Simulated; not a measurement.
## Single-point calculation of Zr3SiO

- system: Zr3SiO (Pm-3m, 5 atoms in the cell)
- method: DFT PBE, scalar-relativistic, plane waves, PAW, spin-polarised

The structure was made by a generator, so it may or may not be a known phase.

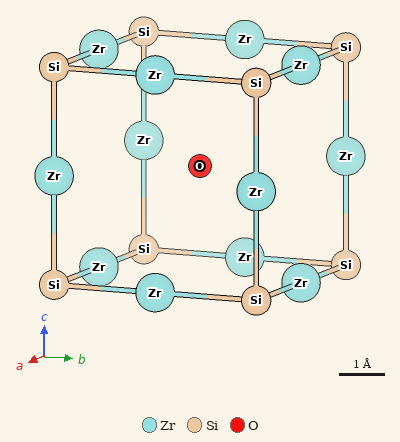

*The structure as given in the input (ball-and-stick view of the cell of the calculation, seen slightly off an axis).*

## Results in brief

| quantity | value |
| --- | --- |
| outcome | converged |
| space group (tolerance 0.01 Å) | Pm-3m (221) |
| electrons treated | 46 |
| free energy | −13748.9508 eV |
| Fermi energy | 8.776 eV |
| gap on the k-point mesh | none (metallic) |
| net moment of the cell | 0.42 μB |
| integrated absolute moment | 0.43 μB |
| pressure | −0.09 GPa |
| largest force (length of the vector) | under 0.001 eV/Å |
| hardware | 1 thread of Arm Neoverse V1, 24 GiB of memory available, shared host |
| wall time | 13 s |
| peak memory | 0.41 GiB |

## The input
```yaml
crystal:
  lattice:
    - [4.9264557069, 0.0, 0.0]
    - [0.0, 4.9264557069, 0.0]
    - [0.0, 0.0, 4.9264557069]
  atoms:
    - { symbol: Zr, position: [0.5, 0.0, 0.0], spin: 1.0 }
    - { symbol: Zr, position: [0.0, 0.5, 0.0], spin: 1.0 }
    - { symbol: Zr, position: [0.0, 0.0, 0.5], spin: 1.0 }
    - { symbol: Si, position: [0.0, 0.0, 0.0] }
    - { symbol: O, position: [0.5, 0.5, 0.5] }
basis:
  ecutwfc: 420
kpoints:
  mp_grid: { grid: [4, 4, 4] }
hamiltonian:
  xc: pbe
scf:
  occupations: { method: gaussian, width: 0.1 }
  lower_state_search: "off"
output:
  forces: true
  stress: true
  eigenvalues: true
  populations: true
magnetization:
  spin_polarized: true
```

Run as:
```bash
dft run input.yaml --threads 1 --pin off --max-ram 2560MiB --backend cpu --events-out ev --progress --plain --runs-dir out
```

## What the program printed
```
Engine: dft, aarch64-unknown-linux-gnu
Pseudopotentials: kind: paw
Pseudopotential: Zr, paw, valence charge 12, recommended cutoff 420 eV (normal), Zr.paw
Pseudopotential: Si, paw, valence charge 4, recommended cutoff 420 eV (normal), Si.paw
Pseudopotential: O, paw, valence charge 6, recommended cutoff 420 eV (normal), O.paw
Functional definition: PBE
  parameter kappa = 0.804
  parameter beta = 0.06672455060314922
  exchange = pbe_x(kappa = kappa, mu = beta*pi^2/3)
  correlation = pbe_c(beta = beta)
Crystal: 5 atoms, lattice volume = 119.565 Å³
Basis set: ecut = 420 eV, 2325 PW (Γ), exchange–correlation on 72×72×72 points (8 copies of the dense FFT grid, shifted against one another)
Bands: 30, of which v1, the nominal top of the filled ones, is band 23 counted from 1 (22 counted from 0)
Symmetry: 48 space group operations
Space group: Pm-3m (ITA 221), of the structure as read, at distance tolerance 4.9e-5 Å
Magnetic group: BNS 221.92 (UNI 1594), of the structure as read, at distance tolerance 4.9e-5 Å
k-points: 10 of 64
Non-local potential: Zr, projectors of the file, l = 0: 3, l = 1: 2, l = 2: 2, l = 3: 2
Non-local potential: Si, projectors of the file, l = 0: 2, l = 1: 2, l = 2: 2
Non-local potential: O, projectors of the file, l = 0: 2, l = 1: 2, l = 2: 1
PAW form: soft (Blöchl's): semilocal exchange-correlation on the pseudo side does not see the compensation charge
PAW one-centre angular grid: Zr, 590 points (default); XC on 64 Gauss nodes
PAW one-centre angular grid: Si, 110 points (default); XC on 64 Gauss nodes
PAW one-centre angular grid: O, 110 points (default); XC on 64 Gauss nodes
Initial density: superposition of atomic densities (chi_scale 0.1, normalization cell, long waves kept (reshape's long-wave potential 0.08 eV rms))
Starting moments: Σ|m| = 3 μB on 3 of 5 sites
Initial wavefunctions: pseudopotential atomic-orbital guess
Functional: x = pbe(κ = 0.804, μ = 0.2195149727645171), c = pbe(β = 0.06672455060314922)
SCF iter   1: F=—  HF=-13773.842313 eV  |F-HF|=—  |Δ(HF+E_count)|=         —  Δρ=1.42e-1 (↑1.37e-1 ↓1.42e-1)  dr2=1.93e2  dr2_m=4.59e-1  M=1.924 μB ∫|m|=1.940 μB  β_m=0.30  ethr=3.10e-3  ⟨swp⟩=5.2  Hψ=2643  notcnv=0
preconditioner: auto → Kerker (q_TF=auto, 2.327 Å⁻¹)  [metal: Δε(μ)=0.017 eV  Ē_g=5.204 eV  σ=0.100 eV  W_gap=0.10  n_scr=26 (ndim 8)  ℏωp=15.9 eV  f_vac=0.000  D(μ)=12.49/eV (n_scr^D=170)]
spin=Collinear: Kerker preconditioning applied to the charge; magnetization (m = ρ↑ − ρ↓) channel mixes plain (no charge-response kernel on spin).
SCF iter   2: F=—  HF=-13752.547258 eV  |F-HF|=—  |Δ(HF+E_count)|=    2.13e1  Δρ=5.58e-2 (↑5.58e-2 ↓5.22e-2)  dr2=1.69e1  dr2_m=3.94e-1  M=1.216 μB ∫|m|=1.230 μB  β_m=0.30  ethr=3.10e-3  ⟨swp⟩=3.8  Hψ=1787  notcnv=0  defer=15
SCF iter   3: F=—  HF=-13750.726870 eV  |F-HF|=—  |Δ(HF+E_count)|=    1.82e0  Δρ=2.58e-2 (↑2.58e-2 ↓2.51e-2)  dr2=8.50e0  dr2_m=2.08e-1  M=1.095 μB ∫|m|=1.205 μB  β_m=0.30  ethr=3.10e-3  ⟨swp⟩=3.0  Hψ=1142  notcnv=0  defer=18
SCF iter   4: F=—  HF=-13749.247799 eV  |F-HF|=—  |Δ(HF+E_count)|=    1.48e0  Δρ=2.59e-2 (↑2.59e-2 ↓2.37e-2)  dr2=2.70e0  dr2_m=9.75e-2  M=1.311 μB ∫|m|=1.312 μB  β_m=0.30  ethr=3.10e-3  ⟨swp⟩=3.0  Hψ=1155  notcnv=0  defer=18
SCF iter   5: F=—  HF=-13748.958132 eV  |F-HF|=—  |Δ(HF+E_count)|=   2.90e-1  Δρ=1.04e-2 (↑9.50e-3 ↓1.04e-2)  dr2=2.38e-1  dr2_m=5.64e-2  M=1.188 μB ∫|m|=1.188 μB  β_m=0.30  ethr=3.10e-3  ⟨swp⟩=2.0  Hψ=993  notcnv=0  defer=17
SCF iter   6: F=—  HF=-13748.953258 eV  |F-HF|=—  |Δ(HF+E_count)|=   4.87e-3  Δρ=7.32e-3 (↑7.32e-3 ↓6.13e-3)  dr2=1.65e-1  dr2_m=3.93e-2  M=0.957 μB ∫|m|=0.960 μB  β_m=0.30  ethr=5.18e-4  ⟨swp⟩=2.1  Hψ=914  notcnv=0  defer=17
Mixer restart at iter 6: flushing history
spin-set hold released at iteration 6 (site moments contracting): the magnetisation degrees of freedom join the quasi-Newton model from the next iteration; the mixer history was flushed
SCF iter   7: F=—  HF=-13748.943363 eV  |F-HF|=—  |Δ(HF+E_count)|=   9.90e-3  Δρ=5.55e-3 (↑5.55e-3 ↓4.47e-3)  dr2=7.48e-2  dr2_m=2.25e-2  M=0.910 μB ∫|m|=0.911 μB  β_m=0.64  ethr=3.59e-4  ⟨swp⟩=1.1  Hψ=730  notcnv=0  defer=16
SCF iter   8: F=—  HF=-13748.965919 eV  |F-HF|=—  |Δ(HF+E_count)|=   2.26e-2  Δρ=7.44e-3 (↑5.75e-3 ↓7.44e-3)  dr2=2.83e-1  dr2_m=2.36e-3  M=0.735 μB ∫|m|=0.735 μB  β_m=0.45  ethr=1.63e-4  ⟨swp⟩=2.0  Hψ=898  notcnv=0  defer=16  recentre
SCF iter   9: F=—  HF=-13748.944872 eV  |F-HF|=—  |Δ(HF+E_count)|=   2.10e-2  Δρ=1.40e-3 (↑1.14e-3 ↓1.40e-3)  dr2=2.51e-3  dr2_m=1.35e-3  M=0.714 μB ∫|m|=0.715 μB  β_m=0.72  ethr=1.63e-4  ⟨swp⟩=2.0  Hψ=925  notcnv=0  defer=16
SCF iter  10: F=—  HF=-13748.949100 eV  |F-HF|=—  |Δ(HF+E_count)|=   4.23e-3  Δρ=6.63e-4 (↑6.24e-4 ↓6.63e-4)  dr2=8.41e-4  dr2_m=3.44e-4  M=0.583 μB ∫|m|=0.585 μB  β_m=0.86  ethr=5.46e-6  ⟨swp⟩=2.7  Hψ=1233  notcnv=0  defer=15
SCF iter  11: F=—  HF=-13748.950050 eV  |F-HF|=—  |Δ(HF+E_count)|=   9.50e-4  Δρ=4.49e-4 (↑2.96e-4 ↓4.49e-4)  dr2=2.05e-4  dr2_m=1.37e-4  M=0.532 μB ∫|m|=0.535 μB  β_m=0.93  ethr=1.83e-6  ⟨swp⟩=2.5  Hψ=980  notcnv=0  defer=15
SCF iter  12: F=—  HF=-13748.950722 eV  |F-HF|=—  |Δ(HF+E_count)|=   6.72e-4  Δρ=1.24e-4 (↑9.99e-5 ↓1.24e-4)  dr2=5.92e-5  dr2_m=9.03e-6  M=0.473 μB ∫|m|=0.479 μB  β_m=0.97  ethr=4.45e-7  ⟨swp⟩=2.6  Hψ=1076  notcnv=0  defer=15
SCF iter  13: F=—  HF=-13748.950767 eV  |F-HF|=—  |Δ(HF+E_count)|=   4.58e-5  Δρ=5.58e-5 (↑4.84e-5 ↓5.58e-5)  dr2=5.39e-6  dr2_m=2.51e-6  M=0.457 μB ∫|m|=0.463 μB  β_m=0.98  ethr=1.29e-7  ⟨swp⟩=2.4  Hψ=1018  notcnv=0  defer=15
SCF iter  14: F=—  HF=-13748.950790 eV  |F-HF|=—  |Δ(HF+E_count)|=   2.26e-5  Δρ=2.97e-5 (↑2.14e-5 ↓2.97e-5)  dr2=3.36e-7  dr2_m=6.93e-7  M=0.443 μB ∫|m|=0.449 μB  β_m=0.99  ethr=1.17e-8  ⟨swp⟩=2.8  Hψ=1090  notcnv=0  defer=15
SCF iter  15: F=—  HF=-13748.950794 eV  |F-HF|=—  |Δ(HF+E_count)|=   3.57e-6  Δρ=1.82e-5 (↑1.82e-5 ↓1.42e-5)  dr2=1.19e-7  dr2_m=2.70e-7  M=0.435 μB ∫|m|=0.442 μB  β_m=1.00  ethr=2.17e-10  ⟨swp⟩=8.8  Hψ=3125  notcnv=0
iter 16 did not close the SCF: its close was put off for a magnetic moment that had not settled (scf_convergence_deferred on its scf_iter line)
SCF iter  16: F=-13748.950795 eV  HF=-13748.950795 eV  |F-HF|=3.83e-9  |Δ(HF+E_count)|=   1.60e-6  Δρ=8.42e-6 (↑7.37e-6 ↓8.42e-6)  dr2=9.94e-8  dr2_m=4.81e-8  M=0.428 μB ∫|m|=0.434 μB  β_m=1.00  ethr=2.17e-10  ⟨swp⟩=5.8  Hψ=2625  notcnv=0
SCF iter  17: F=—  HF=-13748.950795 eV  |F-HF|=—  |Δ(HF+E_count)|=   2.44e-7  Δρ=9.36e-6 (↑9.36e-6 ↓6.37e-6)  dr2=2.82e-7  dr2_m=2.36e-8  M=0.425 μB ∫|m|=0.431 μB  β_m=0.93  ethr=2.16e-10  ⟨swp⟩=2.1  Hψ=1033  notcnv=0
iter 18 did not close the SCF: its close was put off for a magnetic moment that had not settled (scf_convergence_deferred on its scf_iter line)
SCF iter  18: F=-13748.950795 eV  HF=-13748.950795 eV  |F-HF|=1.31e-8  |Δ(HF+E_count)|=   9.62e-8  Δρ=3.48e-6 (↑2.91e-6 ↓3.48e-6)  dr2=1.08e-8  dr2_m=1.02e-8  M=0.424 μB ∫|m|=0.430 μB  β_m=0.97  ethr=2.16e-10  ⟨swp⟩=2.0  Hψ=1930  notcnv=0
iter 19 did not close the SCF: its close was put off for a magnetic moment that had not settled (scf_convergence_deferred on its scf_iter line)
SCF iter  19: F=-13748.950796 eV  HF=-13748.950796 eV  |F-HF|=3.89e-9  |Δ(HF+E_count)|=   6.78e-8  Δρ=1.66e-6 (↑1.66e-6 ↓1.63e-6)  dr2=1.33e-9  dr2_m=2.79e-9  M=0.423 μB ∫|m|=0.429 μB  β_m=0.98  ethr=2.35e-11  ⟨swp⟩=2.1  Hψ=1926  notcnv=0
iter 20 did not close the SCF: its close was put off for a magnetic moment that had not settled (scf_convergence_deferred on its scf_iter line)
SCF iter  20: F=-13748.950796 eV  HF=-13748.950796 eV  |F-HF|=1.13e-10  |Δ(HF+E_count)|=   2.26e-8  Δρ=4.20e-7 (↑2.29e-7 ↓4.20e-7)  dr2=1.41e-10  dr2_m=1.05e-10  M=0.422 μB ∫|m|=0.428 μB  β_m=0.99  ethr=2.90e-12  ⟨swp⟩=1.4  Hψ=2016  notcnv=0
SCF iter  21: F=-13748.950796 eV  HF=-13748.950796 eV  |F-HF|=2.73e-11  |Δ(HF+E_count)|=  8.24e-10  Δρ=1.35e-7 (↑5.93e-8 ↓1.35e-7)  dr2=4.01e-11  dr2_m=6.30e-12  M=0.422 μB ∫|m|=0.428 μB  ethr=1.00e-12  ⟨swp⟩=1.1  Hψ=1727  notcnv=0
SCF 1 converged in 21 iterations: F = -13748.950796 eV  dr2 = 4.01e-11
  greatest PAW one-centre occupation: 0.996 electrons in one spin orbital (limit 2), on the Zr atom at site 2 (counted from 0), in its partial waves of l = 0
```

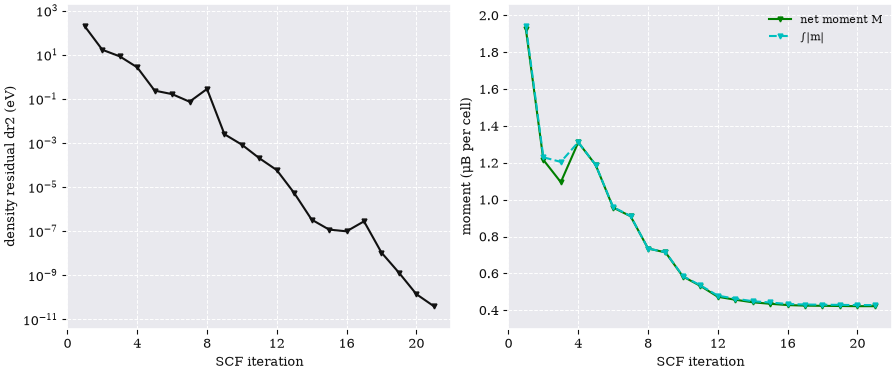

*Convergence of the self-consistent field: density residual dr2 and magnetic moment against the SCF iteration.*

The residual falls unevenly and jumps up by a factor of two or more 2 times on the way down. The net moment goes from 1.9 to 0.4 μB per cell.

```
SCF converged after 21 iterations
Magnetization: 0.4218 μB (23.2109 up, 22.7891 down)
Absolute magnetization: 0.4279 μB (∫|ρ↑−ρ↓|, with the PAW one-centre terms)
Spin contamination: 0.0008 ħ² per cell (⟨S²⟩ above its minimum at these occupations)
Per-site moments (μB) at R_I (Å): [(0.041290872732162136, 1.016081489548125), (0.041290872732161935, 1.016081489548125), (0.04129087273216216, 1.016081489548125), (0.024500784618022638, 1.016081489548125), (0.0752290088715387, 1.4369562229952146)]
Free energy (F): -13748.950796 eV
Harris-Foulkes:  -13748.950796 eV  (|F-HF|=2.73e-11)
Internal energy: -13748.902148 eV  (E = F + TS)
E sigma→0 (E₀):  -13748.926472 eV
Entropy (-TS):   -0.048647 eV (-9.729 meV/atom)
Fermi energy:    8.776314 eV
--- Per-component energies (eV) ---
  E_band       = -465.900261
  E_kinetic    = 1203.963604
  E_local      = -2842.375798  (includes V_loc(G=0)·N_el)
  E_nonlocal   = 317.610589
  E_hartree    = 919.849401
  E_xc         = -609.761441
  E_vxc        = -707.709591  (∫ρ·V_xc dr)
  E_paw        = -9531.275800  (= ΣΔE_a)
  E_vpaw       = -277.090111  (= ΣTr[D̂ρ^β])
  E_aug_tail   = 0.002256  (compensation charges beyond the density's cutoff)
  E_ewald      = -3206.914959
  E_smearing   = -0.048647  (= −TS)
  E_closure    = -0.000000  (closes the sum)
  Σ components = -13748.950796   (vs F -13748.950796, Δ=0.00e0)
--- Forces (eV/Å), atoms counted from 1 ---
  atom   1  Zr     0.00000000    -0.00000000     0.00000000
  atom   2  Zr     0.00000000    -0.00000000    -0.00000000
  atom   3  Zr     0.00000000     0.00000000    -0.00000000
  atom   4  Si    -0.00000000     0.00000000     0.00000000
  atom   5  O      0.00000000    -0.00000000     0.00000000
  max |Σ_I F_I| component: 6.15e-29 eV/Å
--- Stress (GPa, compression-positive) ---
       -0.092531      -0.000000      -0.000000
       -0.000000      -0.092531       0.000000
       -0.000000       0.000000      -0.092531
  P = ⅓ Tr σ = -0.0925 GPa (-0.925 kbar)
--- Band table (eV; the first three rows and the last of 20) ---
  k-point 0 ↑: bands = ["-40.5525", "-40.5003", "-40.5003", "-18.7329", "-18.7329", "-18.7329", "-18.5504", "-18.5504", "-18.5504", "-18.4174", "-18.4174", "-18.4174", "-7.5384", "-0.4122", "6.7416", "6.7416", "6.7416", "6.7531", "7.1134", "7.1134", "7.1134", "7.8501", "7.8501", "8.6418", "8.6418", "8.6418", "10.2225", "10.2225", "10.7121", "10.7121"]
  k-point 1 ↑: bands = ["-40.5458", "-40.5068", "-40.5003", "-18.7084", "-18.7084", "-18.6936", "-18.5583", "-18.5583", "-18.5521", "-18.4702", "-18.4350", "-18.4350", "-7.5323", "-0.0536", "6.0592", "6.4639", "6.6359", "6.6359", "7.1199", "7.1199", "7.2070", "7.8475", "8.2843", "8.3699", "8.6839", "8.6839", "10.2480", "10.4640", "10.8036", "10.8526"]
  k-point 2 ↑: bands = ["-40.5351", "-40.5172", "-40.5003", "-18.6753", "-18.6753", "-18.6023", "-18.5749", "-18.5744", "-18.5744", "-18.5539", "-18.4531", "-18.4531", "-7.5261", "0.3977", "5.2640", "5.8616", "6.5528", "6.5528", "7.1068", "7.1068", "7.3119", "8.4131", "8.7205", "8.7205", "8.7743", "8.9995", "10.1876", "10.2152", "10.2665", "10.7382"]
  k-point 9 ↓: bands = ["-40.4812", "-40.4812", "-40.4812", "-18.8584", "-18.6541", "-18.6541", "-18.6541", "-18.4138", "-18.4138", "-18.4138", "-18.3622", "-18.3622", "-7.3976", "2.6011", "4.4339", "4.4339", "4.4339", "6.6248", "6.6248", "6.6248", "8.3593", "9.3261", "9.3261", "9.3261", "9.5197", "9.5197", "9.5197", "11.2963", "11.2963", "11.4463"]
--- Löwdin populations: 5 sites ---
  site symbol       q [e]    m [muB]
     0     Zr     11.5258     0.0927
     1     Zr     11.5258     0.0927
     2     Zr     11.5258     0.0927
     3     Si      4.3990     0.0546
     4      O      6.6736     0.0772
  spilling = 0.007609 (of n_electrons = 46.000000)
```

## File populations.tsv
```
# site	symbol	l	j	q_up	q_dn
# orbitals = lowdin
# n_electrons = 46.000000
# spilling = 0.007609
0	Zr	0_4S	-	0.969484	0.969401
0	Zr	0_5S	-	0.312567	0.311768
0	Zr	1_4P	-	2.988669	2.987188
0	Zr	2_4D	-	1.538515	1.448204
1	Zr	0_4S	-	0.969484	0.969401
1	Zr	0_5S	-	0.312567	0.311768
1	Zr	1_4P	-	2.988669	2.987188
1	Zr	2_4D	-	1.538515	1.448204
2	Zr	0_4S	-	0.969484	0.969401
2	Zr	0_5S	-	0.312567	0.311768
2	Zr	1_4P	-	2.988669	2.987188
2	Zr	2_4D	-	1.538515	1.448204
3	Si	0_3S	-	0.599478	0.599773
3	Si	1_3P	-	1.627351	1.572425
4	O	0_2S	-	0.996002	0.995715
4	O	1_2P	-	2.379390	2.302450
```

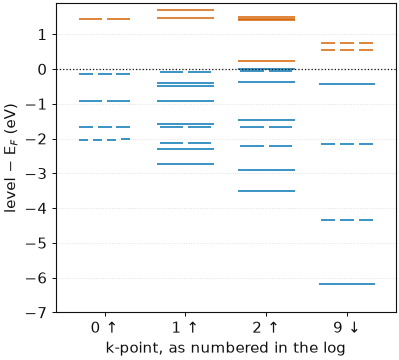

*Kohn–Sham levels near the Fermi level (dotted) at the few k-points that the log prints; levels within 0.02 eV of each other stand side by side.*

The system is metallic on the full mesh.
